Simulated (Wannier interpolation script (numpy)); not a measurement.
# HfTc: spin Hall effect against filling

HfTc, cubic, space group Pm3̄m (No. 221), a = 3.270 Å. The run is a PBE calculation with spin–orbit coupling in the unnamed code; Wannier functions (4 × 4 × 4 k-points) carry it to the 76 × 76 × 76 points of the sum, with Fermi occupations at 300 K. σ^z_xy is the flow along x of spin along z, driven by a field along y. Values are in (ħ/e) S/cm and double in the other common unit, ħ/2e. In this cubic crystal one number holds for every such set of perpendicular axes, up to the sign.

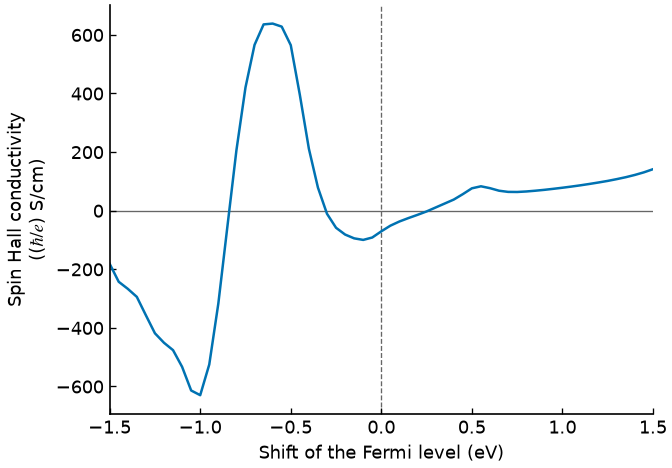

The spin Hall conductivity of the neutral crystal, at zero shift, is −71 (ħ/e) S/cm. A shift by up to 0.1 eV either way takes it anywhere between −100 and −37 (ħ/e) S/cm. The curve crosses zero at about −0.85, −0.30 and +0.25 eV. The curve lies farthest from zero at −0.60 eV, with 638 (ħ/e) S/cm. Other potentials or Wannier functions can move such values by a tenth or more. Small kinks in the curve can come from the finite mesh. The shift moves the filling alone; the bands stay those of the pure crystal. This is the intrinsic part alone; skew scattering and side jump are left out. Whether HfTc has this structure at room temperature isn't tested here.

Run time: 27 s on 4 threads of Intel Xeon Gold 6455B (Sapphire Rapids), shared host (Wannier interpolation script, sums over meshes up to 76×76×76, PBE, spin-orbit, HfTc, 2 atoms, k-mesh 4×4×4, cutoff 500 eV). The earlier runs whose files it reads are not counted.
